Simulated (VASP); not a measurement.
# Band structures of GaN, GaP and GaAs

GaN, GaP and GaAs in one structure type (P6₃mc), each from an LDA calculation by VASP. They differ in one element alone, N, P and As, which stand in one column of the periodic table. Each panel has its zero at its own valence-band top.

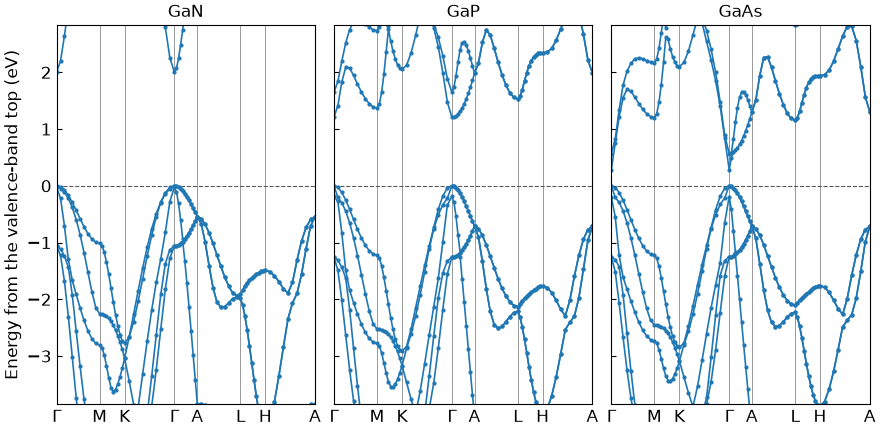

| compound | a (Å) | gap on the path (eV) | kind | valence top | conduction bottom |
| --- | --- | --- | --- | --- | --- |
| GaN | 3.18 | 2.00 | direct | Γ | Γ |
| GaP | 3.84 | 1.21 | direct | Γ | Γ |
| GaAs | 3.99 | 0.28 | direct | Γ | Γ |

From GaN to GaAs the gap falls at each step, from 2.00 to 0.28 eV. All three gaps are direct on this path. Spin–orbit coupling is left out, which matters most for the heaviest of them.

Wall times of the underlying runs (VASP, SCF and bands, LDA, 4 atoms, k-mesh 6×6×4), on shared hosts:

| formula | cutoff | hardware | wall time |
| --- | --- | --- | --- |
| GaN | 450 eV | 8 MPI ranks of AMD EPYC 7R43 (Zen 3) | 15 s |
| GaP | 430 eV | 8 MPI ranks of Intel Xeon 6975P-C (Granite Rapids) | 16 s |
| GaAs | 430 eV | 8 MPI ranks of Intel Xeon Platinum 8375C at 2.90GHz (Ice Lake) | 32 s |
